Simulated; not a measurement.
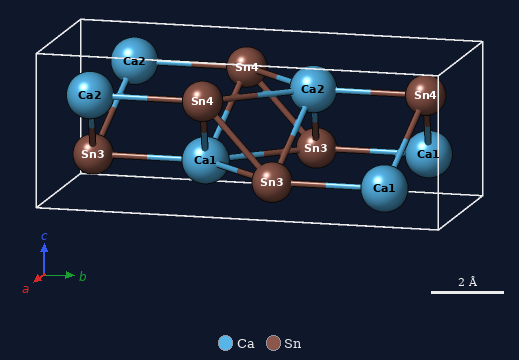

*The structure as given in the input (ball-and-stick view of the cell 2 times as large as that of the calculation, set on its symmetry axes, seen slightly off an axis; atoms are numbered from 1 in the order of the input).*

Run report: CaSn, single-point calculation

CaSn (4 atoms in the cell), computed with DFT, PBE, plane waves, PAW, no spin polarisation.

The structure derives from a Materials Project entry. Figures and captions count atoms from 1; the log counts them from 0 in places.

The program's output:
```
Warning: basis.ecutwfc = 240 eV is below the records' recommended 420 eV, and the density's cutoff is lower with it unless basis.ecutrho_ratio is high enough to keep the records' density cutoff: compare with a run at a higher cutoff
scf.n_extra_bands = 10 over 24 filled bands (N_el = 48.0): the run solves 34 bands
Engine: dft, x86_64-unknown-linux-gnu
Pseudopotentials: kind: paw
Pseudopotential: Ca, paw, valence charge 10, recommended cutoff 420 eV (normal), Ca.paw
Pseudopotential: Sn, paw, valence charge 14, recommended cutoff 420 eV (normal), Sn.paw
Functional definition: PBE
  parameter kappa = 0.804
  parameter beta = 0.06672455060314922
  exchange = pbe_x(kappa = kappa, mu = beta*pi^2/3)
  correlation = pbe_c(beta = beta)
Crystal: 4 atoms, lattice volume = 123.718 Å³
Basis set: ecut = 240 eV, 1035 PW (Γ), exchange–correlation on 64×64×48 points (8 copies of the dense FFT grid, shifted against one another)
Bands: 34, of which v1, the nominal top of the filled ones, is band 24 counted from 1 (23 counted from 0)
Symmetry: 8 space group operations
Space group: Cmcm (ITA 63), of the structure as read, at distance tolerance 5.0e-5 Å
k-points: 186 of 1000
Non-local potential: Ca, projectors of the file, l = 0: 3, l = 1: 2, l = 2: 2
Non-local potential: Sn, projectors of the file, l = 0: 2, l = 1: 2, l = 2: 2, l = 3: 2
PAW form: soft (Blöchl's): semilocal exchange-correlation on the pseudo side does not see the compensation charge
PAW one-centre angular grid: Ca, 110 points (default); XC on 64 Gauss nodes
PAW one-centre angular grid: Sn, 590 points (default); XC on 64 Gauss nodes
Initial density: superposition of atomic densities (neutral atoms: chi_scale 0, normalization atom), corrected by the library's trained network
Initial wavefunctions: pseudopotential atomic-orbital guess
Functional: x = pbe(κ = 0.804, μ = 0.2195149727645171), c = pbe(β = 0.06672455060314922)
SCF iter   1: F=—  HF=-15682.552648 eV  |F-HF|=—  |Δ(HF+E_count)|=         —  Δρ=1.21e-2  dr2=7.80e-2  ethr=1.77e-3  ⟨swp⟩=9.2  Hψ=34879  notcnv=0
preconditioner: auto → Kerker (q_TF=auto, 2.330 Å⁻¹)  [metal: Δε(μ)=0.032 eV  Ē_g=6.465 eV  σ=0.150 eV  W_gap=0.05  n_scr=26 (ndim 8)  ℏωp=11.6 eV  f_vac=0.000  D(μ)=1.85/eV (n_scr^D=8)]
SCF iter   2: F=—  HF=-15682.508466 eV  |F-HF|=—  |Δ(HF+E_count)|=   4.42e-2  Δρ=5.10e-3  dr2=1.27e-2  ethr=1.63e-4  ⟨swp⟩=2.0  Hψ=10403  notcnv=0
SCF iter   3: F=—  HF=-15682.506952 eV  |F-HF|=—  |Δ(HF+E_count)|=   1.51e-3  Δρ=1.14e-3  dr2=1.53e-3  ethr=2.64e-5  ⟨swp⟩=2.1  Hψ=10368  notcnv=0
SCF iter   4: F=—  HF=-15682.507218 eV  |F-HF|=—  |Δ(HF+E_count)|=   2.66e-4  Δρ=2.14e-4  dr2=2.22e-4  ethr=3.18e-6  ⟨swp⟩=2.0  Hψ=7374  notcnv=0
SCF iter   5: F=—  HF=-15682.507183 eV  |F-HF|=—  |Δ(HF+E_count)|=   3.51e-5  Δρ=7.19e-5  dr2=1.79e-5  ethr=4.62e-7  ⟨swp⟩=2.0  Hψ=7125  notcnv=0
SCF iter   6: F=—  HF=-15682.507222 eV  |F-HF|=—  |Δ(HF+E_count)|=   3.91e-5  Δρ=2.12e-5  dr2=1.16e-6  ethr=3.72e-8  ⟨swp⟩=2.0  Hψ=7295  notcnv=0
SCF iter   7: F=—  HF=-15682.507222 eV  |F-HF|=—  |Δ(HF+E_count)|=   1.48e-7  Δρ=7.62e-6  dr2=1.38e-7  ethr=2.41e-9  ⟨swp⟩=3.0  Hψ=11388  notcnv=0
SCF iter   8: F=-15682.507222 eV  HF=-15682.507222 eV  |F-HF|=8.10e-9  |Δ(HF+E_count)|=   4.19e-9  Δρ=2.42e-6  dr2=1.66e-8  ethr=2.08e-10  ⟨swp⟩=8.3  Hψ=35694  notcnv=0
SCF 1 converged in 8 iterations: F = -15682.507222 eV  dr2 = 1.66e-8
  greatest PAW one-centre occupation: 1.002 electrons in one spin orbital (limit 2), on the Sn atom at site 3 (counted from 0), in its partial waves of l = 2
NSCF: frozen V_eff on 158 k-points
NSCF: frozen V_eff on 512 k-points
SCF converged after 8 iterations
Free energy (F): -15682.507222 eV
Harris-Foulkes:  -15682.507222 eV  (|F-HF|=8.10e-9)
Internal energy: -15682.371007 eV  (E = F + TS)
E sigma→0 (E₀):  -15682.439114 eV
Entropy (-TS):   -0.136216 eV (-34.054 meV/atom)
Fermi energy:    8.199725 eV
--- Per-component energies (eV) ---
  E_band       = -516.043184
  E_kinetic    = 942.989869
  E_local      = -3647.023719  (includes V_loc(G=0)·N_el)
  E_nonlocal   = 53.539906
  E_hartree    = 1757.369413
  E_xc         = -1041.489754
  E_vxc        = -536.918348  (∫ρ·V_xc dr)
  E_paw        = -9988.397642  (= ΣΔE_a)
  E_vpaw       = -843.368088  (= ΣTr[D̂ρ^β])
  E_aug_tail   = -0.000064  (compensation charges beyond the density's cutoff)
  E_ewald      = -3759.359015
  E_smearing   = -0.136216  (= −TS)
  E_closure    = 0.000000  (closes the sum)
  Σ components = -15682.507222   (vs F -15682.507222, Δ=0.00e0)
--- Forces (eV/Å), atoms counted from 1 ---
  atom   1  Ca    -0.00000000    -0.00000611     0.00000000
  atom   2  Ca     0.00000000     0.00000611     0.00000000
  atom   3  Sn    -0.00000000     0.00001332     0.00000000
  atom   4  Sn     0.00000000    -0.00001332     0.00000000
  max |Σ_I F_I| component: 1.39e-17 eV/Å
--- Stress (GPa, compression-positive) ---
       -0.008857       0.000000      -0.000000
        0.000000       0.004274       0.000000
       -0.000000       0.000000       0.002444
  P = ⅓ Tr σ = -0.0007 GPa (-0.007 kbar)
--- Band table (eV; the first three rows and the last of 186) ---
  k-point 0: bands = ["-33.4778", "-33.4686", "-14.5082", "-14.4618", "-14.4490", "-14.4396", "-14.4207", "-14.4005", "-13.3979", "-13.3048", "-13.2227", "-13.2098", "-13.1668", "-13.1470", "-13.1333", "-13.1018", "-13.0839", "-13.0792", "-1.0093", "2.5643", "5.7458", "6.8984", "7.2315", "8.4698", "8.8802", "9.1374", "10.4113", "10.9990", "11.1849", "11.2153", "11.2788", "11.5642", "11.9485", "12.0134"]
  k-point 1: bands = ["-33.4772", "-33.4687", "-14.5057", "-14.4658", "-14.4531", "-14.4391", "-14.4201", "-14.4011", "-13.3892", "-13.2925", "-13.2245", "-13.2094", "-13.1721", "-13.1528", "-13.1420", "-13.1097", "-13.0735", "-13.0714", "-0.9309", "2.5424", "5.8108", "6.6064", "6.9163", "8.7420", "9.0682", "9.1604", "10.2142", "10.4205", "11.2257", "11.2964", "11.3751", "11.6246", "12.0717", "12.3387"]
  k-point 2: bands = ["-33.4755", "-33.4700", "-14.5019", "-14.4698", "-14.4560", "-14.4464", "-14.4231", "-14.4072", "-13.3803", "-13.2750", "-13.2232", "-13.2087", "-13.1833", "-13.1571", "-13.1236", "-13.1162", "-13.0785", "-13.0733", "-0.6974", "2.4178", "5.8267", "5.9939", "6.9758", "8.4201", "8.9321", "9.5721", "9.7447", "9.9694", "11.3126", "11.5759", "11.7233", "11.7407", "12.4419", "12.5973"]
  k-point 185: bands = ["-33.4737", "-33.4737", "-14.4938", "-14.4938", "-14.4719", "-14.4719", "-14.4210", "-14.4210", "-13.2948", "-13.2948", "-13.2140", "-13.2140", "-13.2054", "-13.2054", "-13.1264", "-13.1264", "-13.0847", "-13.0847", "1.0143", "1.0143", "4.7767", "4.7767", "7.6233", "7.6233", "9.2069", "9.2069", "10.8264", "10.8264", "11.1717", "11.1717", "11.9108", "11.9108", "12.3330", "12.3330"]
--- Löwdin populations: 4 sites ---
  site symbol       q [e]
     0     Ca      8.4667
     1     Ca      8.4667
     2     Sn     15.1875
     3     Sn     15.1875
  spilling = 0.014409 (of n_electrons = 48.000000)
--- Bader charges: 4 sites ---
  site symbol  charge [e]  shift [e]
     0     Ca      1.2863     0.0000
     1     Ca      1.2863     0.0000
     2     Sn     -1.2863     0.0000
     3     Sn     -1.2863     0.0000
  estimated error of the sums over rays = 5.4e-4 e
```

File bader_charges.tsv:
```
# site	symbol	x_ang	y_ang	z_ang	partial_charge_e	electrons	volume_ang3	relative_density_drop	shared_charge_e	partial_wave_shift_e
# quadrature_error_electrons = 5.4e-4
0	Ca	2.4027	4.2685	1.1039	1.28629	18.71371	17.14	-	1.28629	0.00000
1	Ca	2.4027	-4.2685	3.3116	1.28629	18.71371	17.14	-	1.28629	0.00000
2	Sn	2.4027	1.0091	1.1039	-1.28628	51.28628	44.72	-	-1.28628	0.00000
3	Sn	2.4027	-1.0091	3.3116	-1.28630	51.28630	44.72	-	-1.28630	0.00000
```

The run was set up as follows.

The input:
```yaml
crystal:
  lattice:
    - [2.4027241081, -5.8307407716, 0.0]
    - [2.4027241081, 5.8307407716, 0.0]
    - [0.0, 0.0, 4.4154560972]
  atoms:
    - { symbol: Ca, position: [0.1339675766, 0.8660324234, 0.25] }
    - { symbol: Ca, position: [0.8660324234, 0.1339675766, 0.75] }
    - { symbol: Sn, position: [0.4134633433, 0.5865366567, 0.25] }
    - { symbol: Sn, position: [0.5865366567, 0.4134633433, 0.75] }
basis:
  ecutwfc: 240.0
kpoints:
  mp_grid: { grid: [10, 10, 10] }
  band_path:
    path:
      - [[0.0, 0.0, 0.0], [-0.5, 0.5, 0.0], [-0.29245221, 0.70754779, 0.0]]
      - [[0.29245221, 0.29245221, 0.0], [0.0, 0.0, 0.0], [0.0, 0.0, 0.5], [0.29245221, 0.29245221, 0.5]]
      - [[-0.29245221, 0.70754779, 0.5], [-0.5, 0.5, 0.5], [-0.5, 0.5, 0.0]]
      - [[0.0, 0.0, 0.0], [0.0, 0.5, 0.0], [0.0, 0.5, 0.5], [0.0, 0.0, 0.5], [-0.5, 0.5, 0.5]]
    npoints: 14
hamiltonian:
  xc: pbe
scf:
  occupations: { method: fermi_dirac, width: 0.15 }
  n_extra_bands: 10
output:
  forces: true
  stress: true
  eigenvalues: true
  populations: true
  dos: { projected: true, de: 0.02, nscf_kmesh: { grid: [15, 15, 15] } }
  bader: true
  write_density: true
  write_potential: true
  elf: true
  volumetric_format: npy
```

Launch command:
```bash
dft run input.yaml --threads 1 --pin off --max-ram 2560MiB --backend cpu --events-out ev --progress --plain --runs-dir out
```

Key numbers:

```csv
quantity,value
outcome,converged
space group (tolerance 0.01 Å),Cmcm (63)
electrons treated,48
free energy,−15682.5072 eV
Fermi energy,8.200 eV
gap on the k-point mesh,none (metallic)
pressure,0.00 GPa
largest force (length of the vector),under 0.001 eV/Å
hardware,"1 thread of AMD EPYC (Zen 3), 189 GiB of memory available, shared host"
wall time,3.9 min
peak memory,0.76 GiB
```

Remarks:

These settings are looser than, or depart from, a standard set-up, so the numbers are not reference values for this system. Results for this metal are sensitive to the k-point mesh. The program warns: the cutoff is below the recommended one.
